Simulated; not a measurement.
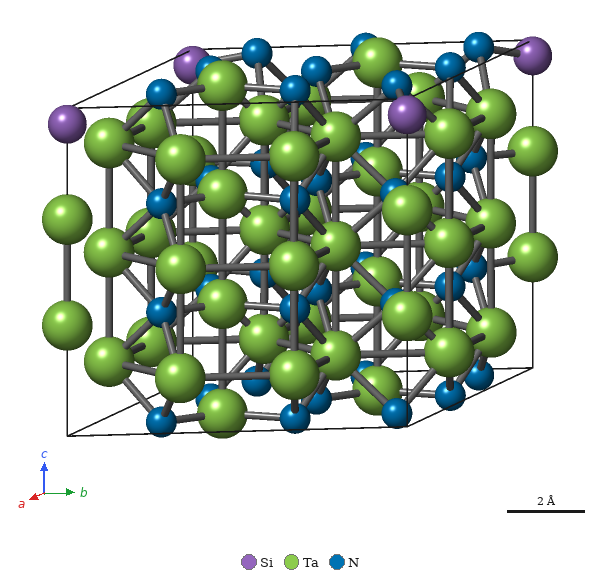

**Figure 1.** The structure as given in the input (ball-and-stick view of the cell of the calculation, seen slightly off an axis). An atom can appear more than once, as a periodic image.

# Ta$_{26}$SiN$_{27}$: single-point calculation (part 1 of 3)

System: Ta$_{26}$SiN$_{27}$ (defect cell, 54 atoms in the cell).
Method: DFT PBE, scalar-relativistic, plane waves, PAW, spin-polarised.

The structure derives from an entry of the Crystallography Open Database.

## Output
```
Warning: the atoms were moved onto the symmetric positions of the space group found under crystal.symmetry.tolerance 1.0e-5 (fractional; no operation is sought that the atoms, as they stand in a round, miss by more than twice it, and no atom is moved by as much as it), and the run uses the moved positions. Before a round's move an operation carried an atom to 1.05e-4 Å from where it should land, the largest such distance. Atom 8 (counting from 0) moved farthest, by 5.26e-5 Å; the longest move in fractions of the cell, of whichever atom, is 0.68 of the tolerance, in 1 round. To run the atoms as typed, lower crystal.symmetry.tolerance until the operations that they miss are no longer found, or set crystal.symmetry.detect: false (a key that needs symmetry detection or time reversal refuses this as the deck is read). The positions used, in the order of the run's atom list: position: [0.0001990107, -0.00010879981574075332, -0.0483648443]; position: [0.0001931735, -0.00011171841574076879, 0.3382218621]; position: [0.0001937638, -0.00011142326574072009, 0.6609220291]; position: [0.3335301961, 0.6665567928842593, 0.0007816138]; position: [0.3335265419, 0.6665549657842592, 0.3339029001]; position: [0.3335268907, 0.6665551401842592, 0.6693350301]; position: [0.6668525767, 0.3332179831842592, 2.8425e-5]; position: [0.6668575861, 0.33322048788425923, 0.3344535169]; position: [0.6668565661, 0.33321997788425933, 0.6696450866]; position: [0.33277821995, 0.3315404344842593, 0.16804401019999998]; position: [0.33361106625000003, 0.33381302828425924, 0.5010025704000001]; position: [0.33323661955, 0.33254362358425926, 0.8344973828]; position: [0.66854659705, 0.0008248760842592078, 0.16803935479999998]; position: [0.6662686627000001, -0.0006163026157406978, 0.50100309575]; position: [0.66753625305, 0.0002837208842592034, 0.8344969881]; position: [-0.0007429840000000019, 0.6673018369342593, 0.16803959685]; position: [0.000697622, 0.6664677141342592, 0.50100273335]; position: [-0.00020014479999999282, 0.6668333158842593, 0.8344970072]; position: [0.33277821995, 1.0008211751342593, 0.16804401019999998]; position: [0.33361106625000003, 0.9993814276342593, 0.5010025704000001]; position: [0.33323661955, 1.0002763856342594, 0.8344973828]; position: [0.66854659705, 0.6673051106342592, 0.16803935479999998]; position: [0.6662686627000001, 0.6664683549842593, 0.50100309575]; position: [0.66753625305, 0.6668359218342593, 0.8344969881]; position: [-0.0007429839999999981, 0.33153856873425924, 0.16803959685]; position: [0.000697622, 0.3338132975342593, 0.50100273335]; position: [-0.00020014480000000718, 0.3325499289842593, 0.8344970072]; position: [0.11613392225, 0.8839393608342593, 0.00223339205]; position: [0.13019878915, 0.8698818814842593, 0.33356736875000004]; position: [0.13164601665, 0.8684313439842593, 0.6679529640499999]; position: [0.46477367995, 0.5353073313842592, 0.00132869805]; position: [0.46422695755, 0.5358554450342592, 0.33409135830000003]; position: [0.46436999265, 0.5357113712342593, 0.6681418245999999]; position: [0.79806609705, 0.2020185839842593, 0.0010942953]; position: [0.7975216193000001, 0.20256195388425927, 0.33550034755]; position: [0.7977894739, 0.2022909160342593, 0.6671572444]; position: [0.4044321728, 0.20200778123425928, 0.0010940195]; position: [0.4055316935, 0.20255754158425932, 0.3355051622]; position: [0.4049868885, 0.2022851390842592, 0.6671580426]; position: [0.7682984533, 0.8839409214842593, 0.0022286508]; position: [0.7401809817, 0.8698821856842592, 0.3335652351]; position: [0.7372858016, 0.8684345956342593, 0.6679560729]; position: [0.0710372879, 0.5353103387842593, 0.0013300646]; position: [0.0721284361, 0.5358559128842593, 0.3340911948]; position: [0.0718416979, 0.5357125437842593, 0.6681376272]; position: [0.11613392225, 0.23177795108425922, 0.00223339205]; position: [0.13019878915, 0.2599002973342593, 0.33356736875000004]; position: [0.13164601665, 0.26279806233425923, 0.6679529640499999]; position: [0.46477367995, -0.07095026176574071, 0.00132869805]; position: [0.46422695755, -0.07204509781574077, 0.33409135830000003]; position: [0.46436999265, -0.07175798891574077, 0.6681418245999999]; position: [0.79806609705, 0.5956309027342592, 0.0010942953]; position: [0.7975216193000001, 0.5945430550842592, 0.33550034755]; position: [0.7977894739, 0.5950819475342592, 0.6671572444]; The lattice was moved too: crystal.lattice keeps the space group found at crystal.symmetry.tolerance 1.0e-5 only nearly: the operation that it misses by the most changes a squared length by the fraction 4.97e-8. The run uses the lattice that is a stretch of the typed one, with no rotation, onto the one that keeps every operation to a double's rounding (on a very oblique basis the stretch itself rounds by more); the deck's lattice vector that moved farthest moved by 1.12e-7 Å. To run the lattice as typed, set crystal.symmetry.tolerance under 4.96e-8, the least fraction by which an operation that the lattice misses changes a squared length (the same key also sets how far an atom may lie from its image, so lowering it can lose operations that the atoms keep only within it), or set crystal.symmetry.detect: false, as for the atoms. crystal.lattice made exact, in Å and degrees: [[7.786500111678288, 4.495538, 0.0], [-7.786500055839144, 4.4955379032837675, 0.0], [0.0, 0.0, 8.724]]. Pasted over the deck's crystal.lattice, beside positions in fractional coordinates, it runs the same cell (given as lengths and angles, that cell in the form's own orientation, a rigid turn of the misfit's size from the one run here, for which a checkpoint.post_process_only pass over this run's state can be refused: where this run relaxes nothing, give such a pass this deck's own crystal.lattice, as typed; behind a relaxation, as crystal.lattice, the state's own cell, identity.cell in its checkpoint.json), and a matrix so pasted ends this notice, except on a very skew basis of the lattice, where the rounding of the pasted numbers themselves can read as a misfit: the cell is then moved again, and that move is told again. The lattice as run is in this notice's lattice.as_run_ang field (Run.prep()["deck_notices"] in Python, the deck_notice line of an events file, deck_notices of dft run --dry-run=json, or deck_notices in record.json in the deck's checkpoint.write directory).
Warning: at least one further symmetry operation maps every atom of the structure, as the run holds it, onto an atom to within 2.00e-5 (fractional), and is not used: no operation is sought that the atoms, as the run holds them, miss by more than 2.00e-5, twice crystal.symmetry.tolerance (1.0e-5). The run uses 2 unitary operations. The run imposes no operation that its atoms and lattice do not hold. Figures that only the operations left out would make equal are not made equal, and some can differ by far more than the structure misses those operations by: interpolated phonon frequencies and what the tetrahedron methods give by atom among them (crystal.symmetry.tolerance lists what is known). If the more symmetric structure is meant (of a frozen-density pass: in the run whose state it reads), write the positions to more decimals or symmetrise them. If the atoms are displaced on purpose, the operation is rightly left out
Warning: 2 further operations each map every atom onto an atom to within the bar at which the run's group was sought, crystal.symmetry.tolerance = 1.0e-5 (fractional) or twice it, and were not used: together with those that the run uses (2 unitary) they do not form a group (the best of them misses by 1.79e-5). An atom lies off a symmetric position by an amount comparable with the tolerance. The run imposes no operation that its atoms and lattice do not hold. Figures that only the operations left out would make equal are not made equal, and some can differ by far more than the structure misses those operations by: interpolated phonon frequencies and what the tetrahedron methods give by atom among them (crystal.symmetry.tolerance lists what is known). The run uses more k-points than the symmetric structure would need; if that structure is meant (of a frozen-density pass: in the run whose state it reads), write the positions to more decimals or symmetrise them, or raise the tolerance and check the reported number of operations
Engine: dft, x86_64-unknown-linux-gnu
Pseudopotentials: kind: paw
Pseudopotential: Si, paw, valence charge 4, recommended cutoff 420 eV (normal), Si.paw
Pseudopotential: Ta, paw, valence charge 13, recommended cutoff 420 eV (normal), Ta.paw
Pseudopotential: N, paw, valence charge 5, recommended cutoff 420 eV (normal), N.paw
Functional definition: PBE
  parameter kappa = 0.804
  parameter beta = 0.06672455060314922
  exchange = pbe_x(kappa = kappa, mu = beta*pi^2/3)
  correlation = pbe_c(beta = beta)
Crystal: 54 atoms, lattice volume = 610.759 Å³
Basis set: ecut = 420 eV, 11873 PW (Γ), exchange–correlation on 128×128×120 points (8 copies of the dense FFT grid, shifted against one another)
Bands: 294, of which v1, the nominal top of the filled ones, is band 239 counted from 1 (238 counted from 0)
Symmetry: 2 space group operations
Space group: Cm (ITA 8), of the structure as read, at distance tolerance 8.5e-5 Å
Magnetic group: BNS 8.32 (UNI 39), of the structure as read, at distance tolerance 8.5e-5 Å
k-points: 8 of 18 (time reversal used)
Non-local potential: Si, projectors of the file, l = 0: 2, l = 1: 2, l = 2: 2
Non-local potential: Ta, projectors of the file, l = 0: 3, l = 1: 2, l = 2: 2, l = 3: 1
Non-local potential: N, projectors of the file, l = 0: 2, l = 1: 2, l = 2: 1
PAW form: soft (Blöchl's): semilocal exchange-correlation on the pseudo side does not see the compensation charge
PAW one-centre angular grid: Si, 110 points (default); XC on 64 Gauss nodes
PAW one-centre angular grid: Ta, 590 points (default); XC on 64 Gauss nodes
PAW one-centre angular grid: N, 110 points (default); XC on 64 Gauss nodes
Initial density: superposition of atomic densities (chi_scale 0.1, normalization cell, long waves kept (reshape's long-wave potential 0.19 eV rms))
Starting moments: Σ|m| = 1.4 μB on 7 of 54 sites
Initial wavefunctions: pseudopotential atomic-orbital guess
Functional: x = pbe(κ = 0.804, μ = 0.2195149727645171), c = pbe(β = 0.06672455060314922)
SCF iter   1: F=—  HF=-269287.528794 eV  |F-HF|=—  |Δ(HF+E_count)|=         —  Δρ=3.64e-2 (↑3.64e-2 ↓3.50e-2)  dr2=6.40e1  dr2_m=1.10e-1  M=0.027 μB ∫|m|=0.199 μB  β_m=0.30  ethr=3.10e-3  ⟨swp⟩=6.4  Hψ=17847  notcnv=0  defer=138
Mixer restart at iter 1: flushing history
preconditioner: auto → Kerker (q_TF=auto, 2.618 Å⁻¹)  [metal: Δε(μ)=0.007 eV  Ē_g=9.808 eV  σ=0.050 eV  W_gap=0.08  n_scr=198 (ndim 8)  ℏωp=24.6 eV  f_vac=0.000  D(μ)=6.49/eV (n_scr^D=20)]
spin=Collinear: Kerker preconditioning applied to the charge; magnetization (m = ρ↑ − ρ↓) channel mixes plain (no charge-response kernel on spin).
SCF iter   2: F=—  HF=-269289.251380 eV  |F-HF|=—  |Δ(HF+E_count)|=    1.72e0  Δρ=2.29e-2 (↑2.29e-2 ↓2.25e-2)  dr2=2.54e1  dr2_m=5.75e-2  M=0.029 μB ∫|m|=0.168 μB  β_m=0.51  ethr=3.10e-3  ⟨swp⟩=2.4  Hψ=7090  notcnv=0  defer=763
SCF iter   3: F=—  HF=-269300.826605 eV  |F-HF|=—  |Δ(HF+E_count)|=    1.16e1  Δρ=9.09e-3 (↑8.58e-3 ↓9.09e-3)  dr2=1.91e0  dr2_m=4.87e-3  M=0.012 μB ∫|m|=0.072 μB  β_m=0.70  ethr=3.10e-3  ⟨swp⟩=2.9  Hψ=6591  notcnv=0  defer=776
SCF iter   4: F=—  HF=-269302.468222 eV  |F-HF|=—  |Δ(HF+E_count)|=    1.64e0  Δρ=2.12e-3 (↑2.12e-3 ↓2.07e-3)  dr2=1.14e-1  dr2_m=2.54e-5  M=0.002 μB ∫|m|=0.017 μB  β_m=0.82  ethr=4.00e-4  ⟨swp⟩=3.2  Hψ=7749  notcnv=0  defer=776
SCF iter   5: F=—  HF=-269302.509825 eV  |F-HF|=—  |Δ(HF+E_count)|=   4.16e-2  Δρ=6.27e-4 (↑6.26e-4 ↓6.27e-4)  dr2=1.58e-2  dr2_m=1.36e-6  M=0.001 μB ∫|m|=0.005 μB  β_m=0.86  ethr=2.38e-5  ⟨swp⟩=2.0  Hψ=6758  notcnv=0  defer=776
SCF iter   6: F=—  HF=-269302.511952 eV  |F-HF|=—  |Δ(HF+E_count)|=   2.13e-3  Δρ=2.42e-4 (↑2.37e-4 ↓2.42e-4)  dr2=2.39e-3  dr2_m=3.82e-7  M=0.001 μB ∫|m|=0.002 μB  β_m=0.93  ethr=3.31e-6  ⟨swp⟩=2.0  Hψ=6838  notcnv=0  defer=776
SCF iter   7: F=—  HF=-269302.512138 eV  |F-HF|=—  |Δ(HF+E_count)|=   1.86e-4  Δρ=1.00e-4 (↑1.00e-4 ↓9.99e-5)  dr2=4.56e-4  dr2_m=3.41e-8  M=0.000 μB ∫|m|=0.001 μB  β_m=0.93  ethr=5.01e-7  ⟨swp⟩=2.0  Hψ=6842  notcnv=0  defer=776
SCF iter   8: F=—  HF=-269302.512095 eV  |F-HF|=—  |Δ(HF+E_count)|=   4.35e-5  Δρ=4.87e-5 (↑4.87e-5 ↓4.83e-5)  dr2=7.38e-5  dr2_m=7.50e-9  M=0.000 μB ∫|m|=0.000 μB  β_m=0.84  ethr=9.55e-8  ⟨swp⟩=2.0  Hψ=6854  notcnv=0  defer=776
SCF iter   9: F=—  HF=-269302.512189 eV  |F-HF|=—  |Δ(HF+E_count)|=   9.42e-5  Δρ=1.14e-5 (↑1.11e-5 ↓1.14e-5)  dr2=4.96e-6  dr2_m=3.47e-9  M=0.000 μB ∫|m|=0.000 μB  β_m=0.92  ethr=1.55e-8  ⟨swp⟩=2.0  Hψ=6860  notcnv=0  defer=776
SCF iter  10: F=—  HF=-269302.512189 eV  |F-HF|=—  |Δ(HF+E_count)|=   2.18e-7  Δρ=3.37e-6 (↑3.37e-6 ↓3.36e-6)  dr2=5.53e-7  dr2_m=3.07e-11  M=0.000 μB ∫|m|=0.000 μB  β_m=0.94  ethr=1.04e-9  ⟨swp⟩=2.0  Hψ=6452  notcnv=0  defer=776
SCF iter  11: F=-269302.512189 eV  HF=-269302.512189 eV  |F-HF|=5.70e-8  |Δ(HF+E_count)|=   6.94e-8  Δρ=1.35e-6 (↑1.35e-6 ↓1.35e-6)  dr2=7.46e-8  dr2_m=1.60e-12  M=-0.000 μB ∫|m|=0.000 μB  ethr=2.10e-11  ⟨swp⟩=11.9  Hψ=24869  notcnv=0
SCF 1 converged in 11 iterations: F = -269302.512189 eV  dr2 = 7.46e-8
  greatest PAW one-centre occupation: 1.000 electrons in one spin orbital (limit 2), on the Ta atom at site 2 (counted from 0), in its partial waves of l = 0
```

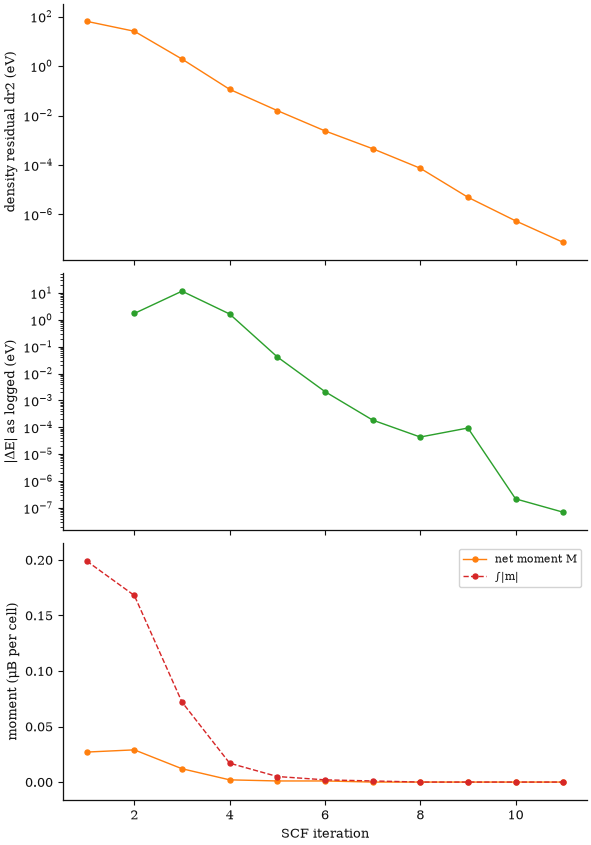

**Figure 2.** Convergence of the self-consistent field: density residual dr2, size of the energy change and magnetic moment against the SCF iteration. The residual falls at every step. The net moment stays at 0.0 μB per cell, and ∫|m| falls to zero.

```
WARN: the starting moments were not kept: the SCF closed with an absolute magnetisation of 4.7e-6 μB, where they sum to 1.4 μB in size (7 sites). That is at most 0.1 of that sum. Measured as dr2_m measures the in/out step, that magnetisation stands 4.2e-13 eV from none, at or under the dr2_threshold of 1.0e-7 eV: it is no larger than a step whose dr2_m would equal this threshold. The system may hold no moment; this SCF shows only that its start led to no more than that. To try another start: raise the starting moments (crystal.atoms[].spin, magnetization.per_species, magnetization.initial_magnetization, or on a non-collinear deck that types none of these the spinor_matrix: blocks that start its atoms; where the total moment is fixed, keep their sum and leave initial_magnetization as it is; typed ones take the place of any that the run laid by itself, positive ones on a crystal's lanthanoids without a Hubbard term where scf.initial_density.shell_occupations: [] is typed) or, if the notice of its spin-set hold's release reads "site moments contracting" or "site moments show no strong build", lengthen the hold (scf.mixing.spin_hold: { on: { confirm: 4 } }). Each may lead to a state that holds a moment. A second SCF, from the converged charge density, with the starting moments and any scf.initial_density.shell_occupations laid on it anew, would have followed, and was not run: the deck does not ask for one (magnetization.retry_lost_moments is false, the default). To let it run, set magnetization.retry_lost_moments: true and run the deck again, where that key's refused combinations let it; where memory then withholds it, that run's warning says so.
SCF converged after 11 iterations
Magnetization: -0.0000 μB (238.5000 up, 238.5000 down)
Absolute magnetization: 0.0000 μB (∫|ρ↑−ρ↓|, with the PAW one-centre terms)
Spin contamination: 0.0000 ħ² per cell (⟨S²⟩ above its minimum at these occupations)
```

The run behind this (54 atoms in its input) took 1.7 min (wall time) on 8 threads of AMD EPYC 9R45 (Zen 5), with a peak memory of 7 GiB. The host was shared, so the time is rough. The program was a development build.
